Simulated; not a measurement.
# Ti3TlSb5: a trial structure relaxed, part 4 of 4

Where does this trial cell of Ti3TlSb5 go when cell and atoms are let free?

DFT PBE, scalar-relativistic, plane waves, PAW. Earlier steps stand in the parts before.

### 6 Final relaxation

The end of the coarse run is made exact in the group found at a tolerance of 0.06 Å and reduced to its primitive cell.

input.yaml reads:

```yaml
crystal:
  lattice:
    - [8.4503642076, 0.0, 0.0]
    - [-4.2251821038, 7.318230075, 0.0]
    - [0.0, 0.0, 3.6331947884]
  atoms:
    - { symbol: Ti, position: [0.5517596932, 0.0, 0.0] }
    - { symbol: Ti, position: [0.0, 0.5517596932, 0.0] }
    - { symbol: Ti, position: [0.4482403068, 0.4482403068, 0.0] }
    - { symbol: Tl, position: [0.0, 0.0, 0.0] }
    - { symbol: Sb, position: [0.293568579, 0.0, 0.5] }
    - { symbol: Sb, position: [0.0, 0.293568579, 0.5] }
    - { symbol: Sb, position: [0.706431421, 0.706431421, 0.5] }
    - { symbol: Sb, position: [0.3333333333, 0.6666666667, 0.5] }
    - { symbol: Sb, position: [0.6666666667, 0.3333333333, 0.5] }
basis:
  ecutwfc: 420
kpoints:
  mp_grid: { grid: [6, 6, 10] }
hamiltonian:
  xc: pbe
scf:
  occupations: { method: gaussian, width: 0.1 }
output:
  forces: true
  stress: true
  eigenvalues: true
  write_density: true
  write_potential: true
  elf: true
  volumetric_format: npy
relax:
  adjacent_minimum: "off"
  f_tol: 0.01
  max_steps: 80
  cell: { stress_tol: 0.05 }
```

Started as:

```
> dft run input.yaml --threads 1 --pin off --max-ram 2560MiB --backend cpu --events-out ev --progress --plain --runs-dir out
```

Log:

```text
Warning: RAYON_NUM_THREADS=1 ignored (pool sized by the plan → 1); use --threads N
Engine: dft, x86_64-unknown-linux-gnu
Pseudopotentials: kind: paw
Pseudopotential: Ti, paw, valence charge 12, recommended cutoff 420 eV (normal), Ti.paw
Pseudopotential: Tl, paw, valence charge 13, recommended cutoff 420 eV (normal), Tl.paw
Pseudopotential: Sb, paw, valence charge 15, recommended cutoff 420 eV (normal), Sb.paw
Functional definition: PBE
  parameter kappa = 0.804
  parameter beta = 0.06672455060314922
  exchange = pbe_x(kappa = kappa, mu = beta*pi^2/3)
  correlation = pbe_c(beta = beta)
Crystal: 9 atoms, lattice volume = 224.683 Å³
Basis set: ecut = 420 eV, 4411 PW (Γ), exchange–correlation on 120×120×50 points (8 copies of the dense FFT grid, shifted against one another)
Bands: 75, of which v1, the nominal top of the filled ones, is band 62 counted from 1 (61 counted from 0)
Symmetry: 12 space group operations
Space group: P-62m (ITA 189), of the structure as read, at distance tolerance 6.1e-5 Å
k-points: 42 of 360 (time reversal used)
Non-local potential: Ti, projectors of the file, l = 0: 3, l = 1: 2, l = 2: 3, l = 3: 1
Non-local potential: Tl, projectors of the file, l = 0: 2, l = 1: 2, l = 2: 2, l = 3: 1
Non-local potential: Sb, projectors of the file, l = 0: 2, l = 1: 2, l = 2: 2, l = 3: 2
PAW form: soft (Blöchl's): semilocal exchange-correlation on the pseudo side does not see the compensation charge
PAW one-centre angular grid: Ti, 590 points (default); XC on 64 Gauss nodes
PAW one-centre angular grid: Tl, 590 points (default); XC on 64 Gauss nodes
PAW one-centre angular grid: Sb, 590 points (default); XC on 64 Gauss nodes
Initial density: superposition of atomic densities (neutral atoms: chi_scale 0, normalization atom), corrected by the library's trained network
Initial wavefunctions: pseudopotential atomic-orbital guess
Functional: x = pbe(κ = 0.804, μ = 0.2195149727645171), c = pbe(β = 0.06672455060314922)
SCF iter   1: F=—  HF=-51363.503206 eV  |F-HF|=—  |Δ(HF+E_count)|=         —  Δρ=5.91e-3  dr2=5.65e-2  ethr=1.77e-3  ⟨swp⟩=6.2  Hψ=13330  notcnv=0
preconditioner: auto → Kerker (q_TF=auto, 2.471 Å⁻¹)  [metal: Δε(μ)=0.001 eV  Ē_g=6.899 eV  σ=0.100 eV  W_gap=0.01  n_scr=68 (ndim 8)  ℏωp=17.5 eV  f_vac=0.000  D(μ)=10.87/eV (n_scr^D=98)]
SCF iter   2: F=—  HF=-51363.502806 eV  |F-HF|=—  |Δ(HF+E_count)|=   4.00e-4  Δρ=3.41e-3  dr2=2.54e-2  ethr=4.56e-5  ⟨swp⟩=1.5  Hψ=3694  notcnv=0
SCF iter   3: F=—  HF=-51363.503406 eV  |F-HF|=—  |Δ(HF+E_count)|=   5.99e-4  Δρ=5.48e-4  dr2=2.16e-3  ethr=2.05e-5  ⟨swp⟩=2.0  Hψ=3557  notcnv=0
SCF iter   4: F=—  HF=-51363.503223 eV  |F-HF|=—  |Δ(HF+E_count)|=   1.83e-4  Δρ=2.17e-4  dr2=2.35e-4  ethr=1.75e-6  ⟨swp⟩=2.0  Hψ=3599  notcnv=0
SCF iter   5: F=—  HF=-51363.503205 eV  |F-HF|=—  |Δ(HF+E_count)|=   1.80e-5  Δρ=5.90e-5  dr2=1.64e-5  ethr=1.89e-7  ⟨swp⟩=2.0  Hψ=3719  notcnv=0
SCF iter   6: F=—  HF=-51363.503009 eV  |F-HF|=—  |Δ(HF+E_count)|=   1.96e-4  Δρ=1.99e-5  dr2=1.54e-6  ethr=1.32e-8  ⟨swp⟩=2.0  Hψ=3995  notcnv=0
SCF iter   7: F=-51363.503009 eV  HF=-51363.503009 eV  |F-HF|=8.88e-9  |Δ(HF+E_count)|=   6.27e-8  Δρ=5.00e-6  dr2=5.61e-8  ethr=8.06e-11  ⟨swp⟩=12.3  Hψ=23415  notcnv=0
SCF 1 converged in 7 iterations: F = -51363.503009 eV  dr2 = 5.61e-8
relax step   1: F+E_penalty+E_count = -51363.50300916 eV  Δ(F+E_penalty+E_count) = +0.000e0 eV  max|allowed force component| = 3.926e-3 eV/Å  Δτ_max = 0.0000 Å  P = -0.028 GPa  Ω = 224.683 Å³  (7 SCF iters, dr2 threshold 1.00e-7 eV, accepted)
[... 13 lines left out ...]
relax step   2: F+E_penalty+E_count = -51363.50911909 eV  Δ(F+E_penalty+E_count) = -6.110e-3 eV  max|allowed force component| = 3.295e-2 eV/Å  Δτ_max = 0.0106 Å  P = -0.020 GPa  Ω = 224.743 Å³  energy of the carried Pulay correction = -1.188e-5 eV  (6 SCF iters, dr2 threshold 4.39e-7 eV, accepted)
[... 11 lines left out ...]
relax step   3: F+E_penalty+E_count = -51363.50992791 eV  Δ(F+E_penalty+E_count) = -8.088e-4 eV  max|allowed force component| = 3.745e-2 eV/Å  Δτ_max = 0.0275 Å  P = -0.007 GPa  Ω = 225.368 Å³  energy of the carried Pulay correction = -1.424e-4 eV  (7 SCF iters, dr2 threshold 6.78e-8 eV, accepted)
[... 11 lines left out ...]
relax step   4: F+E_penalty+E_count = -51363.51033178 eV  Δ(F+E_penalty+E_count) = -4.039e-4 eV  max|allowed force component| = 8.787e-3 eV/Å  Δτ_max = 0.0070 Å  P = +0.051 GPa  Ω = 225.332 Å³  energy of the carried Pulay correction = -1.349e-4 eV  (6 SCF iters, dr2 threshold 8.77e-8 eV, accepted)
[... 12 lines left out ...]
relax step   5: F+E_penalty+E_count = -51363.51033007 eV  Δ(F+E_penalty+E_count) = +1.708e-6 eV  max|allowed force component| = 1.491e-3 eV/Å  Δτ_max = 0.0007 Å  P = -0.009 GPa  Ω = 225.551 Å³  energy of the carried Pulay correction = -1.807e-4 eV  (6 SCF iters, dr2 threshold 1.06e-8 eV, accepted)
[... 17 lines left out ...]
relax step   6: F+E_penalty+E_count = -51363.51051904 eV  Δ(F+E_penalty+E_count) = -1.890e-4 eV  max|allowed force component| = 1.513e-3 eV/Å  Δτ_max = 0.0000 Å  P = -0.009 GPa  Ω = 225.551 Å³  stress off target by 1.25e-2 GPa  SCF on the basis re-selected at this cell (its energy is not comparable with the rows above)  (9 SCF iters)
basis re-selected at this cell: Δ(F+E_penalty+E_count) = -1.890e-4 eV, ΔP = -0.000 GPa vs the last step (what re-selecting the basis moved, of the pressure what is left beyond the Pulay correction that the steps carried, after the strain that the cell walked since its last selection, with what the two solves' SCF thresholds leave and, on support functions, any second-order correction that the steps lacked; it is no measure of the basis error at this ecutwfc). This SCF's stress stands 1.25e-2 GPa from its target on what of the cell is left free (relax.cell.stress_tol is 5.00e-2 GPa) and its largest allowed force component is 1.51e-3 eV/Å (relax.f_tol is 1.00e-2 eV/Å): within both
SCF converged after 9 iterations
Free energy (F): -51363.510519 eV
Harris-Foulkes:  -51363.510519 eV  (|F-HF|=2.91e-11)
Internal energy: -51363.463701 eV  (E = F + TS)
E sigma→0 (E₀):  -51363.487110 eV
Entropy (-TS):   -0.046819 eV (-5.202 meV/atom)
Fermi energy:    11.423954 eV
--- Per-component energies (eV) ---
  E_band       = -1280.089512
  E_kinetic    = 2185.059687
  E_local      = -11446.044041  (includes V_loc(G=0)·N_el)
  E_nonlocal   = 2162.908609
  E_hartree    = 5036.161775
  E_xc         = -1214.155521
  E_vxc        = -987.953714  (∫ρ·V_xc dr)
  E_paw        = -36189.434934  (= ΣΔE_a)
  E_vpaw       = -3266.383998  (= ΣTr[D̂ρ^β])
  E_aug_tail   = 0.000396  (compensation charges beyond the density's cutoff)
  E_ewald      = -11897.959671
  E_smearing   = -0.046819  (= −TS)
  E_closure    = 0.000000  (closes the sum)
  Σ components = -51363.510519   (vs F -51363.510519, Δ=0.00e0)
--- Forces (eV/Å), atoms counted from 1 ---
  atom   1  Ti    -0.00139636    -0.00000000     0.00000000
  atom   2  Ti     0.00069818    -0.00120928    -0.00000000
  atom   3  Ti     0.00069818     0.00120928    -0.00000000
  atom   4  Tl    -0.00000000     0.00000000     0.00000000
  atom   5  Sb     0.00151271     0.00000000    -0.00000000
  atom   6  Sb    -0.00075635     0.00131004     0.00000000
  atom   7  Sb    -0.00075635    -0.00131004     0.00000000
  atom   8  Sb    -0.00000000    -0.00000000    -0.00000000
  atom   9  Sb    -0.00000000    -0.00000000    -0.00000000
  max |Σ_I F_I| component: 3.54e-17 eV/Å
--- Stress (GPa, compression-positive) ---
       -0.012462      -0.000000      -0.000000
       -0.000000      -0.012462      -0.000000
       -0.000000      -0.000000      -0.001787
  P = ⅓ Tr σ = -0.0089 GPa (-0.089 kbar)
--- Band table (eV; the first three rows and the last of 42) ---
  k-point 0: bands = ["-46.0268", "-46.0265", "-46.0265", "-22.3689", "-22.3616", "-22.3616", "-22.2806", "-22.2806", "-22.2781", "-22.2467", "-22.2467", "-22.2466", "-17.7772", "-17.7772", "-17.7361", "-17.7361", "-17.7269", "-17.7145", "-17.6835", "-17.6835", "-17.6770", "-17.6770", "-17.6622", "-17.6622", "-17.6519", "-17.6114", "-17.6113", "-17.6044", "-17.6044", "-17.6022", "-17.6022", "-17.5586", "-17.5556", "-17.5556", "-17.5476", "-17.5458", "-17.5458", "-0.7223", "-0.3879", "-0.3208", "-0.3208", "-0.1858", "-0.1858", "1.1062", "1.3629", "1.3629", "2.0129", "5.6829", "5.6829", "6.0070", "8.1586", "8.1586", "10.3010", "10.3570", "10.3570", "10.4874", "10.5038", "10.7137", "10.7137", "10.9027", "10.9027", "11.3244", "11.9971", "11.9971", "12.0995", "12.0995", "12.2052", "12.3365", "12.3393", "12.3393", "12.4754", "12.9378", "13.5473", "13.6493", "14.1935"]
[... 3 lines left out ...]
--- Relaxed structure (5 steps of the walk, 5 accepted, 1 SCFs on fresh bases) ---
  F+E_penalty+E_count = -51363.51051904 eV   max|allowed force component| = 1.513e-3 eV/Å   (the final SCF, on the basis selected at the relaxed cell)
  cell:  # Å, volume = 225.5507 Å³
    - [8.407079388070223, -1.3831511221852201e-33, -1.4234179362125375e-18]
    - [-4.203539694035111, 7.280744321701346, 7.117089681062687e-19]
    - [-6.119919213559695e-19, 2.3979007739755182e-36, 3.6848788943036803]
  atoms:
    - { symbol: Ti, position: [0.5474798370117823, 1.3168966465306773e-20, 1.841937544430212e-19] }
    - { symbol: Ti, position: [5.551115123125783e-17, 0.5474798370117824, -9.209687722151046e-20] }
    - { symbol: Ti, position: [0.4525201629882175, 0.45252016298821757, -9.209687722151055e-20] }
    - { symbol: Tl, position: [-5.756672645789004e-20, 1.3168966465306636e-20, 2.311179521922326e-34] }
    - { symbol: Sb, position: [0.29190583451127144, 1.3168966465306773e-20, 0.49999999999999994] }
    - { symbol: Sb, position: [3.6397415386869997e-20, 0.29190583451127144, 0.49999999999999994] }
    - { symbol: Sb, position: [0.7080941654887284, 0.7080941654887284, 0.49999999999999994] }
    - { symbol: Sb, position: [0.3333333333333333, 0.6666666666666667, 0.49999999999999994] }
    - { symbol: Sb, position: [0.6666666666666667, 0.33333333333333326, 0.49999999999999994] }
```

Run time: 6.5 min. Hardware: 1 thread of Intel Xeon Platinum 8488C (Sapphire Rapids), shared host; peak memory 0.85 GiB.

Relaxation path:

```
step  E - E(step 1) (eV/cell)  largest force component (eV/Å)  pressure (GPa)  volume (Å³)
   1                   0.0000                          0.0039           -0.03       224.68
   2                  -0.0061                          0.0329           -0.02       224.74
   3                  -0.0069                          0.0374           -0.01       225.37
   4                  -0.0073                          0.0088            0.05       225.33
   5                  -0.0073                          0.0015           -0.01       225.55
   6                  -0.0075                          0.0015           -0.01       225.55
```

Step 1 is the start. Step 6 repeats the geometry before it on a plane-wave basis chosen anew for that cell, so its energy need not be comparable with the rows above.

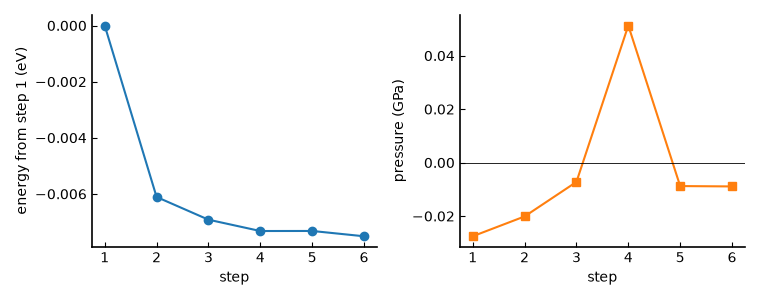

Energy and pressure along the relaxation.

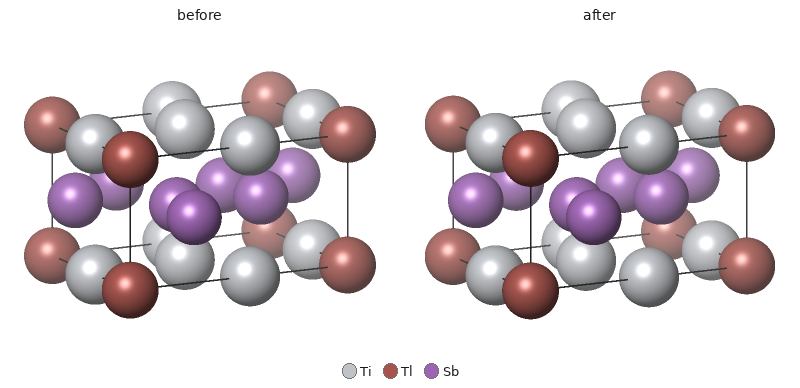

Before and after, at one scale. The change is too small to see at this scale.

|  | before | after | change |
| --- | --- | --- | --- |
| a (Å) | 8.450 | 8.407 | -0.5 % |
| b (Å) | 8.450 | 8.407 | -0.5 % |
| c (Å) | 3.633 | 3.685 | +1.4 % |
| volume (Å³/atom) | 24.96 | 25.06 | +0.4 % |
| shortest distance (Å) | 2.839 | 2.830 | -0.3 % |
| space group (0.01 Å) | P-62m | P-62m | same |

The run keeps the 12 symmetry operations of the start, so it could not have lowered the symmetry.

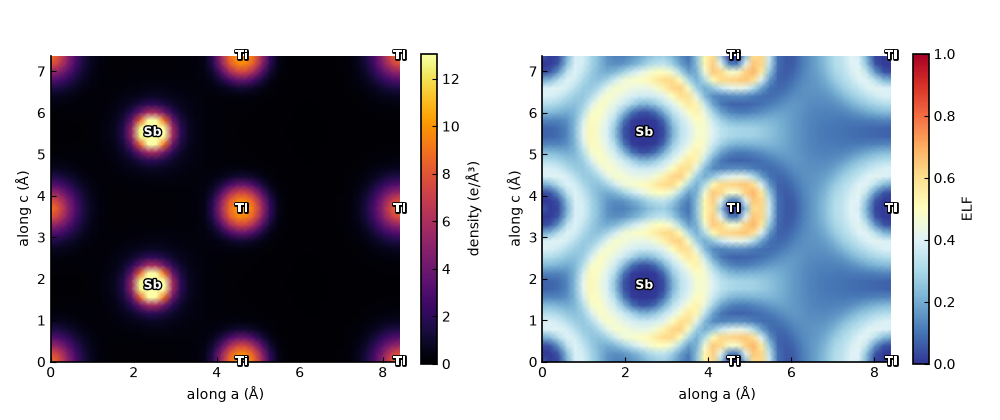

Density (left) and ELF (right) in a lattice plane of the grid's cell (edges 8.41 and 3.68 Å, at 0.000 of the third edge), which holds Ti and Tl and Sb. Only atoms in the plane are labelled; the density scale stops at 13.05 e/Å³. Both are smooth fields of the valence electrons: close to the nuclei they are not physical.

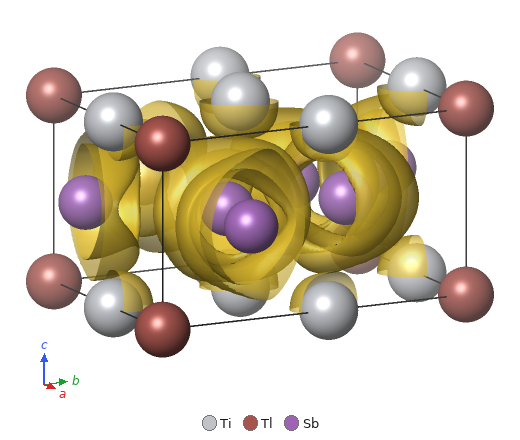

Surface of ELF = 0.46, drawn in one cell.

Maxima of ELF outside the ion cores: 0.63 on the Sb–Ti line, 1.3 Å from Sb; 0.52 beside Sb, off the lines to its neighbours, 1.3 Å from Sb.

### 7 Summary of results

This closing draws on all 4 parts. Changes of volume or cell count from the first structure of part 1.

```
                              quantity                                                                       value
symmetry at the end (tolerance 0.05 Å)                                                 space group P-62m (No. 189)
                     conventional cell  a = 8.407 Å, b = 8.407 Å, c = 3.685 Å, α = 90.00°, β = 90.00°, γ = 120.00°
                                volume                                                               25.06 Å³/atom
              energy over the elements                                                               +0.23 eV/atom
                       gap on the mesh                                                                none (metal)
```

What this shows: The space group P-62m (No. 189) is kept, and the volume per atom grows by 7.7 % from the first guess. With a positive formation energy it can't be a ground state. No finished test with a distortion of lower symmetry is shown, so the end may be a saddle point. The runs treat Sb, Tl without spin-orbit coupling. Other magnetic orders were not searched.
